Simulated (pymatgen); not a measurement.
# X-ray and neutron powder patterns of Rb₂CoF₆

Rb₂CoF₆ in the cubic space group Fm3̄m, a = 8.460 Å. The two patterns below are simulations from the same structure, for Cu Kα radiation (1.5418 Å) and neutrons of 1.5402 Å (without magnetic scattering). The axis d doesn’t depend on the wavelength, so lines of the same planes stand at the same place.

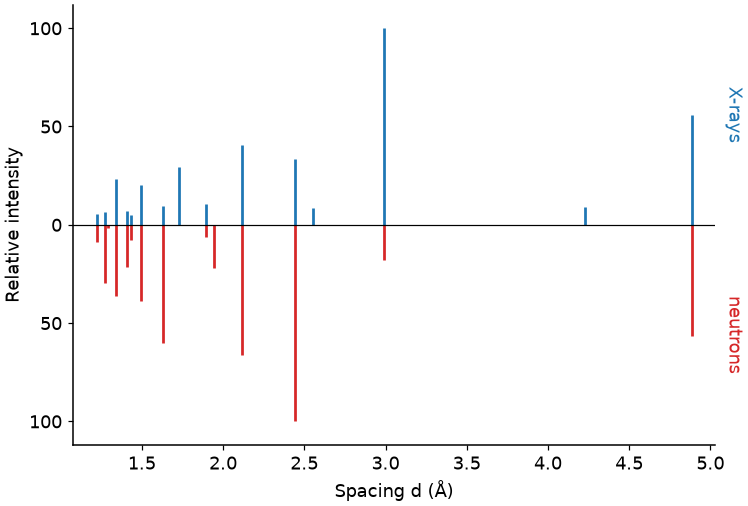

In the range that both cover, (220) (d = 2.991 Å) is the strongest line with X-rays and (222) (d = 2.442 Å) with neutrons. (222) goes from 34 % with X-rays to 100 % with neutrons. (220) goes from 100 % with X-rays to 18 % with neutrons. X-rays scatter from electrons, so Rb with 37 of them outweighs F with 9, and the atoms' scattering falls off towards small d. Neutrons scatter from nuclei, without such a fall-off, and with scattering lengths that have nothing to do with the number of electrons: 7.1 fm for Rb, 2.5 fm for Co and 5.7 fm for F. The X-ray pattern was computed with the atoms at rest, the neutron pattern with B factors of 1.0 to 1.3 Å². Both patterns are scaled to their strongest line in the range shown; lines under about 1 % are missing.

Run times and hardware (pymatgen, Rb2CoF6), all on 1 thread of Arm Neoverse V1, shared host:

| run | wall time |
| --- | --- |
| X-ray powder pattern | 1.5 s |
| neutron powder pattern | 1.5 s |
